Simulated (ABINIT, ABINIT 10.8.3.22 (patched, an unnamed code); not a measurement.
**RbBH4 (F-43m): G0W0 on several meshes in ABINIT**

How does the mesh move the gap of RbBH4 (F-43m)?

Calculated with ABINIT 10.8.3.22 (patched build); PBEsol and many-body steps on it, plane waves.

### 1. The structure

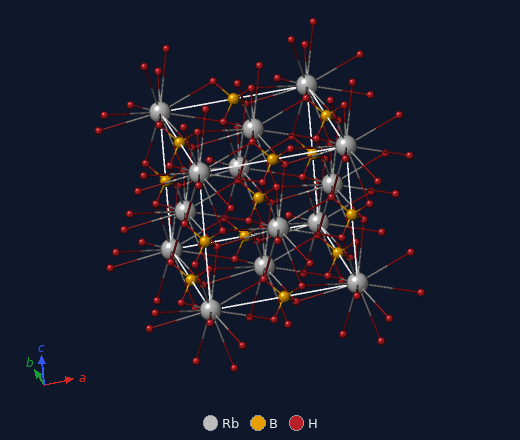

The cell as given, from a free direction (rubidium light grey, boron orange, hydrogen red). This picture shows the conventional cell, with its axes. Some periodic images of atoms are drawn too.

The cell and positions are those that the Materials Project relaxed with its own functionals (PBE, PBE+U or r2SCAN), kept fixed.

### 2. Empty states on the mesh, 2×2×2 mesh, 155 bands

This step: ABINIT 10.8.3.22 (patched build); DFT, PBEsol, plane waves, norm-conserving pseudopotentials.

The sums over transitions need many empty states on a uniform mesh; this step solves for them.

File run.abi:

```
acell 3*1.0 Angstrom
rprim 
  -0.000000000000 3.453240220000 3.453240220000
  3.453240220000 -0.000000000000 3.453240220000
  3.453240220000 3.453240220000 -0.000000000000
ntypat 3
znucl 37 5 1
natom 6
typat 1 2 3 3 3 3
xred 
  0.000000000000 0.000000000000 0.000000000000
  0.500000000000 0.500000000000 0.500000000000
  0.602415200000 0.602415200000 0.602415200000
  0.192754400000 0.602415200000 0.602415200000
  0.602415200000 0.602415200000 0.192754400000
  0.602415200000 0.192754400000 0.602415200000
pp_dirpath "pseudos"
pseudos "Rb.upf, B.upf, H.upf"
ecut 34
ngkpt 2 2 2
nshiftk 1
shiftk 0 0 0
kptopt 1
chksymbreak 0
iscf -2
irdden 1
istwfk *1
nband 155
nbdbuf 14
tolwfr 1e-09
nstep 60
prtvol 0
indata_prefix "in"
outdata_prefix "out"
tmpdata_prefix "tmp"
```

Command:

```
> abinit run.abi > log
```

Numbers of over 12 decimals in the logs are rounded to 6 here.

Output:

```text
.Version 10.8.3.22 of ABINIT. v10.8.2 released Aug 2026.

 Symmetries : space group F-4 3 m (#216); Bravais cF (face-center cubic)
[... echo of the input left out ...]
== DATASET  1 ==================================================================
-   mpi_nproc: 1, omp_nthreads: -1 (-1 if OMP is not activated)

--- !DatasetInfo
iteration_state: {dtset: 1, }
dimensions: {natom: 6, nkpt: 3, mband: 155, nsppol: 1, nspinor: 1, nspden: 1, mpw: 5290, }
cutoff_energies: {ecut:  34.0, pawecutdg:  -1.0, }
[...]
2.60543    2.60543    2.60543    2.63173    2.63173    2.66715    2.72237    2.74942
   2.74942    2.74942    2.78627    2.78627    2.78628    2.86536    2.88851    2.89042
   2.89142    2.89252    2.89649
 prteigrs : prtvol=0 or 1, do not print more k-points.

== END DATASET(S) ==============================================================
================================================================================

 -outvars: echo values of variables after computation  --------
            nband         155
             nkpt           3
          spgroup         216
 [... the other variables as echoed above ...]

 Calculation completed.
```

Run time: 89 s. Hardware: 1 MPI rank of Arm Neoverse V1, shared host; peak memory 0.12 GiB.

This step gave:

| Property | Result |
| --- | --- |
| gap | 5.909 eV |
| k of the valence top | 0, 0, 0 |
| k of the conduction bottom | 0.5, 0.5, 0 |
| least direct gap | 6.018 eV |
| k points computed | 3 |
| lowest point of the top converged band, above the valence top | 74.3886 eV |

On this mesh the gap is 5.909 eV.

The density comes from a self-consistent run that is not shown.

### 3. Screening, 2×2×2 mesh, 62 bands, screening to 114.3 eV

The RPA dielectric matrix is built and inverted for each q.

This step: RPA screening on PBEsol, plane waves, norm-conserving pseudopotentials.

run.abi, as its differences from that of step 2:

```diff
@@ -24,10 +24,11 @@
 chksymbreak 0
-iscf -2
-irdden 1
 istwfk *1
-nband 155
-nbdbuf 14
-tolwfr 1e-09
-nstep 60
-prtvol 0
+occopt 1
+irdwfk 1
+optdriver 3
+nband 62
+ecuteps 4.2
+inclvkb 2
+awtr 1
+symchi 1
 indata_prefix "in"
```

Command:

```
> abinit run.abi > log
```

Output:

```text
.Version 10.8.3.22 of ABINIT. v10.8.2 released Aug 2026.

 Symmetries : space group F-4 3 m (#216); Bravais cF (face-center cubic)
[... echo of the input left out ...]
== DATASET  1 ==================================================================
-   mpi_nproc: 1, omp_nthreads: -1 (-1 if OMP is not activated)

--- !DatasetInfo
iteration_state: {dtset: 1, }
dimensions: {natom: 6, nkpt: 3, mband: 62, nsppol: 1, nspinor: 1, nspden: 1, mpw: 5290, }
cutoff_energies: {ecut:  34.0, pawecutdg:  -1.0, }
electrons: {nelect:   1.60000000E+01, charge:   0.00000000E+00, occopt:   1.00000000E+00, tsmear:   1.00000000E-02, }

 SCREENING: Calculation of the susceptibility and dielectric matrices

 Based on a program developped by R.W. Godby, V. Olevano, G. Onida, and L. Reining.
 Incorporated in ABINIT by V. Olevano, G.-M. Rignanese, and M. Torrent.
.Using double precision arithmetic ; gwpc =  8

[... cell and pseudopotentials left out ...]
--------------------------------------------------------------------------------

 ==== K-mesh for the wavefunctions ====
 Number of points in the irreducible wedge :     3
[... list of points left out ...]
 Together with 24 symmetry operations and time-reversal symmetry
 yields     8 points in the full Brillouin Zone.

 ==== Q-mesh for the screening function ====
 Number of points in the irreducible wedge :     3
[... list of points left out ...]
 Together with 24 symmetry operations and time-reversal symmetry
 yields     8 points in the full Brillouin Zone.

 setmesh: FFT mesh size selected  =    36x   36x   36
          total number of points  =        46656

 vcoul_init : cutoff-mode = AUXILIARY_FUNCTION
 q-points for optical limit:   1
     1)      0.000010    0.000020    0.000030

- screening: taking advantage of time-reversal symmetry
- Maximum band index for partially occupied states nbvw = 8
- Remaining bands to be divided among processors   nbcw = 54
- Number of bands treated by each node ~54

 Number of electrons calculated from density =   16.0000; Expected =   16.0000
 average of density, n =  0.028788
 r_s =    2.0241
 omega_plasma =   16.3667 [eV]

 calculating chi0 at frequencies [eV] :
  1    0.000000E+00    0.000000E+00
  2    0.000000E+00    1.636674E+01

--------------------------------------------------------------------------------
  q-point number  1        q = ( 0.000000, 0.000000, 0.000000) [r.l.u.]
--------------------------------------------------------------------------------
[... chi0 elements left out ...]
 For q-point:  0.000010 0.000020 0.000030
  dielectric constant =   2.3298
  dielectric constant without local fields =   2.6839

  Average fulfillment of the sum rule on Im[epsilon] for q-point    1 :     68.38  [%]
[... wings left out ...]
  q-point number  2        q = ( 0.500000, 0.000000, 0.000000) [r.l.u.]
--------------------------------------------------------------------------------
[... chi0 elements left out ...]
  Average fulfillment of the sum rule on Im[epsilon] for q-point    2 :     77.72  [%]

 [... 1 further q-points ...]
```

Wall time 8.6 s (1 MPI rank); peak memory 0.25 GiB.

Numbers from this step:

```yaml
eps_infinity_with_local_fields_on_this_mesh_along_the_program_s_q_direction: 2.330
the_same_without_local_fields: 2.684
plasma_frequency: 16.37 eV
plane_waves_in_the_screening_matrix: 259
```

Local fields lower ε∞ by 13 %. On a Γ-centred mesh this coarse the value itself is usually too large, while a short band sum pulls it down.

### 4. 2×2×2

The self-energy is evaluated for the states that the input lists, and the levels follow from it, in one-shot runs by the linearised quasiparticle equation.

This step: G0W0 on PBEsol, plane waves, norm-conserving pseudopotentials.

run.abi, as its differences from that of step 3:

```diff
@@ -27,8 +27,17 @@
 irdwfk 1
-optdriver 3
+optdriver 4
 nband 62
+gwcalctyp 0
+ecutsigx 34
+symsigma 1
+nkptgw 2
+kptgw 
+  0.0000000000 0.0000000000 0.0000000000
+  0.5000000000 0.5000000000 0.0000000000
+bdgw 
+  6 12
+  7 10
 ecuteps 4.2
-inclvkb 2
-awtr 1
-symchi 1
+irdscr 1
+ppmodel 1
 indata_prefix "in"
```

Command:

```
> abinit run.abi > log
```

Output:

```text
.Version 10.8.3.22 of ABINIT. v10.8.2 released Aug 2026.

 Symmetries : space group F-4 3 m (#216); Bravais cF (face-center cubic)
[... echo of the input left out ...]
== DATASET  1 ==================================================================
-   mpi_nproc: 1, omp_nthreads: -1 (-1 if OMP is not activated)

--- !DatasetInfo
iteration_state: {dtset: 1, }
dimensions: {natom: 6, nkpt: 3, mband: 62, nsppol: 1, nspinor: 1, nspden: 1, mpw: 5290, }
cutoff_energies: {ecut:  34.0, pawecutdg:  -1.0, }
electrons: {nelect:   1.60000000E+01, charge:   0.00000000E+00, occopt:   1.00000000E+00, tsmear:   1.00000000E-02, }

 SIGMA: Calculation of the GW corrections

 Based on a program developped by R.W. Godby, V. Olevano, G. Onida, and L. Reining.
 Incorporated in ABINIT by V. Olevano, G.-M. Rignanese, and M. Torrent.
.Using double precision arithmetic ; gwpc =  8

[... cell and pseudopotentials left out ...]
--------------------------------------------------------------------------------

 ==== K-mesh for the wavefunctions ====
 Number of points in the irreducible wedge :     3
[... list of points left out ...]
 Together with 24 symmetry operations and time-reversal symmetry
 yields     8 points in the full Brillouin Zone.

 ==== Q-mesh for screening function ====
 Number of points in the irreducible wedge :     3
[... list of points left out ...]
 Together with 24 symmetry operations and time-reversal symmetry
 yields     8 points in the full Brillouin Zone.

 vcoul_init : cutoff-mode = AUXILIARY_FUNCTION
 q-points for optical limit:   1
     1)      0.000010    0.000020    0.000030
 setmesh: FFT mesh size selected  =    50x   50x   50
          total number of points  =       125000

 Number of electrons calculated from density =   16.0000; Expected =   16.0000
 average of density, n =  0.028788
 r_s =    2.0241
 omega_plasma =   16.3667 [eV]

 === KS Band Gaps ===
  >>>> For spin  1
   Minimum direct gap =   6.0181 [eV], located at k-point      :   0.5000  0.5000  0.0000
   Fundamental gap    =   5.9086 [eV], Top of valence bands at :   0.0000  0.0000  0.0000
                                       Bottom of conduction at :   0.5000  0.5000  0.0000
 SIGMA fundamental parameters:
 PLASMON POLE MODEL  1
 number of plane-waves for SigmaX                 5209
 number of plane-waves for SigmaC and W            259
 number of plane-waves for wavefunctions          5209
 number of bands                                    62
 number of independent spin polarizations            1
 number of spinorial components                      1
 number of k-points in IBZ                           3
 number of q-points in IBZ                           3
 number of symmetry operations                      24
 number of k-points in BZ                            8
 number of q-points in BZ                            8
 number of frequencies for dSigma/dE                 9
 frequency step for dSigma/dE [eV]                0.25
 number of omega for Sigma on real axis              0
 max omega for Sigma on real axis  [eV]           0.00
 zcut for avoiding poles [eV]                     0.10

 EPSILON^-1 parameters (SCR file):
 dimension of the eps^-1 matrix on file            259
 dimension of the eps^-1 matrix used               259
 number of plane-waves for wavefunctions          5209
 number of bands                                    62
 number of q-points in IBZ                           3
 number of frequencies                               2
 number of real frequencies                          1
 number of imag frequencies                          1

 matrix elements of self-energy operator (all in [eV])

 Perturbative Calculation

--- !SelfEnergy_ee
iteration_state: {dtset: 1, }
kpoint     : [   0.000,    0.000,    0.000, ]
spin       : 1
KS_gap     :    6.167
QP_gap     :    8.940
Delta_QP_KS:    2.773
data: !SigmaeeData |
     Band     E0 <VxcDFT>   SigX SigC(E0)      Z dSigC/dE  Sig(E)    E-E0       E
        6  -2.776 -12.269 -16.117   2.136   0.821  -0.217 -13.675  -1.406  -4.182
        7  -2.776 -12.269 -16.117   2.136   0.821  -0.217 -13.675  -1.406  -4.182
        8  -2.776 -12.269 -16.117   2.136   0.821  -0.217 -13.675  -1.406  -4.182
        9   3.392  -7.687  -3.475  -2.630   0.864  -0.158  -6.321   1.367   4.758
       10   4.738  -7.771  -3.324  -2.536   0.871  -0.148  -6.106   1.664   6.403
       11   4.738  -7.771  -3.324  -2.536   0.871  -0.148  -6.106   1.664   6.403
       12   4.738  -7.771  -3.324  -2.536   0.871  -0.148  -6.106   1.664   6.403

--- !SelfEnergy_ee
iteration_state: {dtset: 1, }
kpoint     : [   0.500,    0.500,    0.000, ]
spin       : 1
KS_gap     :    6.018
QP_gap     :    8.727
Delta_QP_KS:    2.709
data: !SigmaeeData |
     Band     E0 <VxcDFT>   SigX SigC(E0)      Z dSigC/dE  Sig(E)    E-E0       E
        7  -2.885 -12.215 -16.036   2.110   0.822  -0.216 -13.622  -1.407  -4.293
        8  -2.885 -12.215 -16.036   2.110   0.822  -0.216 -13.622  -1.407  -4.293
        9   3.133  -6.780  -2.852  -2.441   0.875  -0.142  -5.478   1.302   4.435
       10   5.481  -7.575  -3.010  -2.796   0.868  -0.153  -6.041   1.535   7.015

== END DATASET(S) ==============================================================
================================================================================

 -outvars: echo values of variables after computation  --------
           etotal      0.0000000000E+00
            nband          62
             nkpt           3
          spgroup         216
 [... the other variables as echoed above ...]

 Calculation completed.
```

Elapsed: 11 s, on 1 MPI rank; peak memory 0.24 GiB.

This step gave:

```
G0W0 gap on the points computed              : 8.617 eV
starting gap on the mesh                     : 5.909 eV
k of the valence top                         : 0, 0, 0
k of the conduction bottom                   : 0.5, 0.5, 0
Z at the valence top                         : 0.821
Z at the conduction bottom                   : 0.875
least direct G0W0 gap on the computed points : 8.728 eV
```

The gap on the mesh goes from 5.91 eV to 8.62 eV, a correction of +2.71 eV.

### 5. Empty states on the mesh, 4×4×4 mesh, 68 bands

This step: DFT, PBEsol, plane waves, norm-conserving pseudopotentials.

run.abi, as its differences from that of step 4:

```diff
@@ -19,3 +19,3 @@
 ecut 34
-ngkpt 2 2 2
+ngkpt 4 4 4
 nshiftk 1
@@ -24,20 +24,10 @@
 chksymbreak 0
+iscf -2
+irdden 1
 istwfk *1
-occopt 1
-irdwfk 1
-optdriver 4
-nband 62
-gwcalctyp 0
-ecutsigx 34
-symsigma 1
-nkptgw 2
-kptgw 
-  0.0000000000 0.0000000000 0.0000000000
-  0.5000000000 0.5000000000 0.0000000000
-bdgw 
-  6 12
-  7 10
-ecuteps 4.2
-irdscr 1
-ppmodel 1
+nband 68
+nbdbuf 6
+tolwfr 1e-09
+nstep 60
+prtvol 0
 indata_prefix "in"
```

Command:

```
> abinit run.abi > log
```

Output:

```text
.Version 10.8.3.22 of ABINIT. v10.8.2 released Aug 2026.

 Symmetries : space group F-4 3 m (#216); Bravais cF (face-center cubic)
[... echo of the input left out ...]
== DATASET  1 ==================================================================
-   mpi_nproc: 1, omp_nthreads: -1 (-1 if OMP is not activated)

--- !DatasetInfo
iteration_state: {dtset: 1, }
dimensions: {natom: 6, nkpt: 8, mband: 68, nsppol: 1, nspinor: 1, nspden: 1, mpw: 5297, }
cutoff_energies: {ecut:  34.0, pawecutdg:  -1.0, }
[...]
1.13161    1.13161    1.13244    1.13244    1.13244    1.18506    1.18506    1.18506
   1.20892    1.20892    1.26405    1.38203    1.38203    1.41448    1.41448    1.41448
   1.58533    1.61879    1.62134    1.62437
 prteigrs : prtvol=0 or 1, do not print more k-points.

== END DATASET(S) ==============================================================
================================================================================

 -outvars: echo values of variables after computation  --------
            nband          68
             nkpt           8
          spgroup         216
 [... the other variables as echoed above ...]

 Calculation completed.
```

It took 75 s on 1 MPI rank; peak memory 0.11 GiB.

This step gave:

| Property | Result |
| --- | --- |
| gap | 5.909 eV |
| k of the valence top | 0, 0, 0 |
| k of the conduction bottom | 0.5, 0.5, 0 |
| least direct gap | 6.018 eV |
| k points computed | 8 |
| lowest point of the top converged band, above the valence top | 41.27 eV |

On this mesh the gap is 5.909 eV.

(Continued in part 2 of 2.)

[Paths, hosts, dates, memory and timing lines, banners, echoed tables and standing remarks are left out of the program output.]

[Logs are printed without paths, hosts, clocks, repeated set-up lines and the standing remarks that a program may print on its own settings, such as how far it seeks lower states.]

[Runs of the session that timed out or met a known fault of the program may be left out.]

[Hosts, paths, dates, database ids (printed as entryN), source tags and the programs' standing remarks are cut or masked in the printed files.]

[G0W0 gaps are taken among the corrected bands and points alone; a level outside them can change the order at an edge.]

[Where the unnamed code stands beside ABINIT at settings called matched, ABINIT's density can come from a denser mesh and the files from another edition; pairs whose starting gaps differed by over 0.03 eV were left out, so agreement reads better than it is.]
